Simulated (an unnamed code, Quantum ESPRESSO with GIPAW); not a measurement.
# 31P and 27Al NMR of AlPO4, calculated, part 2 of 2

The task is to compute NMR shifts of AlPO4 site by site and to simulate its spectra.

Quantum ESPRESSO with GIPAW; PBEsol.

So far. Step 3 (Magnetic response): In this run the largest span is that of O(2) (site symmetry 1), with principal values 146.1, 151.0 and 234.8 ppm.

**4. Field gradients**

Level of this step: DFT, PBEsol, plane-wave PAW, default files, scalar-relativistic, field gradients (unnamed code).

27Al and 17O have a quadrupole moment, which couples to the field gradient and broadens the lines. The gradient is a property of the ground-state density and needs no response; it is taken from a second code that counts the whole PAW charge. C_Q = eQV_zz/h, with Q = 0.1466 barn for 27Al, -0.02558 barn for 17O.

This step: DFT, PBEsol, plane-wave PAW, default files (PAW set soft_2), scalar-relativistic, field gradients (unnamed code), on the same atoms.

Contents of input.yaml:

```yaml
crystal:
  lattice:
    - [4.927, 0.0, 0.0]
    - [-2.4635, 4.2669071644, 0.0]
    - [0.0, 0.0, 10.918]
  atoms:
    - { symbol: P, position: [0.5382605481, 0.5382605482, 0.5] }
    - { symbol: P, position: [0.0, 0.4617394518, 0.16666667] }
    - { symbol: P, position: [0.4617394519, 0.0, 0.83333333] }
    - { symbol: Al, position: [0.5382023309, 0.5382023309, 0.0] }
    - { symbol: Al, position: [0.0, 0.4617976691, 0.66666667] }
    - { symbol: Al, position: [0.4617976691, 0.0, 0.33333333] }
    - { symbol: O, position: [0.5867871005, 0.8869363911, 0.9392099988] }
    - { symbol: O, position: [0.1130636089, 0.6998507094, 0.2725433388] }
    - { symbol: O, position: [0.3001492906, 0.4132128995, 0.6058766688] }
    - { symbol: O, position: [0.8869363911, 0.5867871005, 0.0607900012] }
    - { symbol: O, position: [0.6998507094, 0.1130636089, 0.7274566612] }
    - { symbol: O, position: [0.4132128995, 0.3001492906, 0.3941233312] }
    - { symbol: O, position: [0.5886276958, 0.8544642839, 0.4531990694] }
    - { symbol: O, position: [0.1455357161, 0.7341634119, 0.7865324094] }
    - { symbol: O, position: [0.2658365881, 0.4113723042, 0.1198657394] }
    - { symbol: O, position: [0.8544642839, 0.5886276958, 0.5468009306] }
    - { symbol: O, position: [0.7341634119, 0.1455357161, 0.2134675906] }
    - { symbol: O, position: [0.4113723042, 0.2658365881, 0.8801342606] }
kpoints:
  mp_grid: { grid: [4, 4, 2] }
scf:
  occupations: { method: fixed }
hamiltonian:
  xc: pbesol
  pseudopotentials: { kind: paw, frozen_core: stored }
output:
  forces: false
  stress: false
  efg: { quadrupole_moments_barn: { Al: 0.1466, O: -0.02558 } }
```

Command:

```bash
$ dft run input.yaml --threads 8 --pin off --max-ram 16384MiB --backend cpu --events-out ev --progress --plain --runs-dir out
```

The log of the run:

```text
[... set-up, SCF cycles and energies left out ...]
--- PAW observables at the nuclei: V_zz in 10²¹ V/m², potentials from the cell's mean, atoms counted from 1 ---
  atom   1  P  V_zz =    +0.422464   η = 0.9151   by run symmetry: allowed
  atom   2  P  V_zz =    +0.422464   η = 0.9151   by run symmetry: allowed
  atom   3  P  V_zz =    +0.422464   η = 0.9151   by run symmetry: allowed
  atom   4  Al V_zz =    +0.972155   η = 0.4356   by run symmetry: allowed   C_q = +3.4461 MHz
  atom   5  Al V_zz =    +0.972155   η = 0.4356   by run symmetry: allowed   C_q = +3.4461 MHz
  atom   6  Al V_zz =    +0.972155   η = 0.4356   by run symmetry: allowed   C_q = +3.4461 MHz
  atom   7  O  V_zz =   +10.628961   η = 0.2126   by run symmetry: allowed   C_q = -6.5742 MHz
  atom   8  O  V_zz =   +10.628961   η = 0.2126   by run symmetry: allowed   C_q = -6.5742 MHz
  atom   9  O  V_zz =   +10.628961   η = 0.2126   by run symmetry: allowed   C_q = -6.5742 MHz
  atom  10  O  V_zz =   +10.628961   η = 0.2126   by run symmetry: allowed   C_q = -6.5742 MHz
  atom  11  O  V_zz =   +10.628961   η = 0.2126   by run symmetry: allowed   C_q = -6.5742 MHz
  atom  12  O  V_zz =   +10.628961   η = 0.2126   by run symmetry: allowed   C_q = -6.5742 MHz
  atom  13  O  V_zz =   +10.575589   η = 0.1550   by run symmetry: allowed   C_q = -6.5412 MHz
  atom  14  O  V_zz =   +10.575589   η = 0.1550   by run symmetry: allowed   C_q = -6.5412 MHz
  atom  15  O  V_zz =   +10.575589   η = 0.1550   by run symmetry: allowed   C_q = -6.5412 MHz
  atom  16  O  V_zz =   +10.575589   η = 0.1550   by run symmetry: allowed   C_q = -6.5412 MHz
  atom  17  O  V_zz =   +10.575589   η = 0.1550   by run symmetry: allowed   C_q = -6.5412 MHz
  atom  18  O  V_zz =   +10.575589   η = 0.1550   by run symmetry: allowed   C_q = -6.5412 MHz
[the lines on potentials at the nuclei are left out]
```

The job ended after 1.4 s (8 threads of Arm Neoverse V1, shared host; peak memory 0.69 GiB; 8.8 s of CPU time).

Among nuclei of half-integer spin the second-order effect is largest for 17O on O(1) (spin 5/2, C_Q -6.57 MHz): at 9.4 T it moves the centre of gravity of the MAS line by -89 ppm from δ_iso, and by a quarter of that at twice the field, by δ_Q = −(3/40)(C_Q/ν0)²(1 + η²/3)[I(I+1) − 3/4]/[I²(2I−1)²] × 10⁶ ppm with ν0 = 54.3 MHz.

**5. NMR parameters by site**

A shielding is counted from the bare nucleus and a shift from a reference compound, with the opposite sign. A fitted line does better than one reference, as its slope takes up part of the functional's error.

Shifts follow from reference lines fitted to measured solids with this functional and these files. 31P: δ = (270.5 − σ) / 1.170, zero at H3PO4 85%, fitted to 8 measured values, from BPO4, CaP2H6O9, CsH2PO4, GaPO4, Li3PO4, Na2PHO4 and NH4H2PO4, with a scatter of 1.1 ppm r.m.s. (this compound left out), on σ without the shape term. Kinds of site that fitted badly were split off after the misses were seen, so the scatter is that of the points kept.

Covalently bonded atoms count as neighbours within 1.18 times the sum of their radii. Otherwise a cation's neighbours lie within 1.2 times its shortest bond (1.3 for large cations, each anion's radius taken off where they differ), and an anion's are the cations that count it.

```csv
site,atom no.,atoms in cell,surroundings,bonds (Å),δ_iso (ppm),C_Q (MHz),η_Q
P,1,3,"PO4, Q4(4Al)",1.538,-22.2,-,-
Al,4,3,AlO4,1.74 to 1.75,-,3.45,0.44
O(1),7,6,"bridging Al-O-P, 139°",1.54 to 1.74,-,-6.57,0.21
O(2),13,6,"bridging Al-O-P, 139°",1.54 to 1.75,-,-6.54,0.16
```

The 2 O sites spread over 1.9 ppm in shielding, from O(1) (least shielded) to O(2).

Simulated spectrum, 31P MAS at 60 kHz, 7.05 T (121.6 MHz), lines broadened by 1.2 ppm; rigid lattice, with dipolar and J couplings left out: a single narrow line at -22.2 ppm.

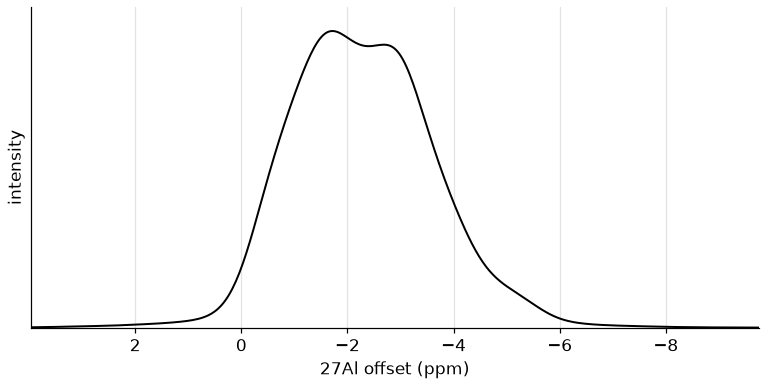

Simulated spectrum: 27Al fast MAS, 16.4 T (182.1 MHz), central transition to second order, lines broadened by 1 ppm; the axis counts ppm from the isotropic position of Al, as −Δσ; rigid lattice, with dipolar and J couplings and satellite transitions left out. Most prominent maxima (ppm: height): -1.73: 1.00.

**6. Outcome**

| Item | Value |
| --- | --- |
| 31P shift | -22.2 ppm |
| 27Al shielding without shape term | 506.3 ppm |
| 27Al size of C_Q | 3.45 MHz |
| 17O shielding without shape term | 175.3, 177.3 ppm |
| 17O size of C_Q | 6.57, 6.54 MHz |

**Reading.** 31P has one site (PO4, Q4(4Al)), with isotropic shift -22.2 ppm. No sound run at another cutoff or mesh is at hand, so convergence rests on the f-sum rule and on experience with these files. In PBE checks against another PAW code, field gradients made this way came out (cores as stored) 4 to 9 % larger on O (three silicas and corundum) and 6 % smaller on Al (corundum alone). This build of gipaw.x prints that it is not audited and that its numbers are no references by themselves. It also reports spline_ps as false although the input sets it; why was not traced. The field gradients use PAW files made for PBE.

[Banner, clock, file and message-heading lines were taken out of the pw.x and gipaw.x logs.]

[Logs are printed without paths, hosts, clocks, repeated set-up lines and the standing remarks that a program may print on its own settings, such as how far it seeks lower states.]

[Hosts, paths, dates, database ids (printed as entryN), source tags and the programs' standing remarks are cut or masked in the printed files.]

[Where no reference line passes its bar on scatter, no shift is given, so a measured shift of this compound may stand uncompared.]

[This study's Quantum ESPRESSO runs used a patched development version (8.0dev).]
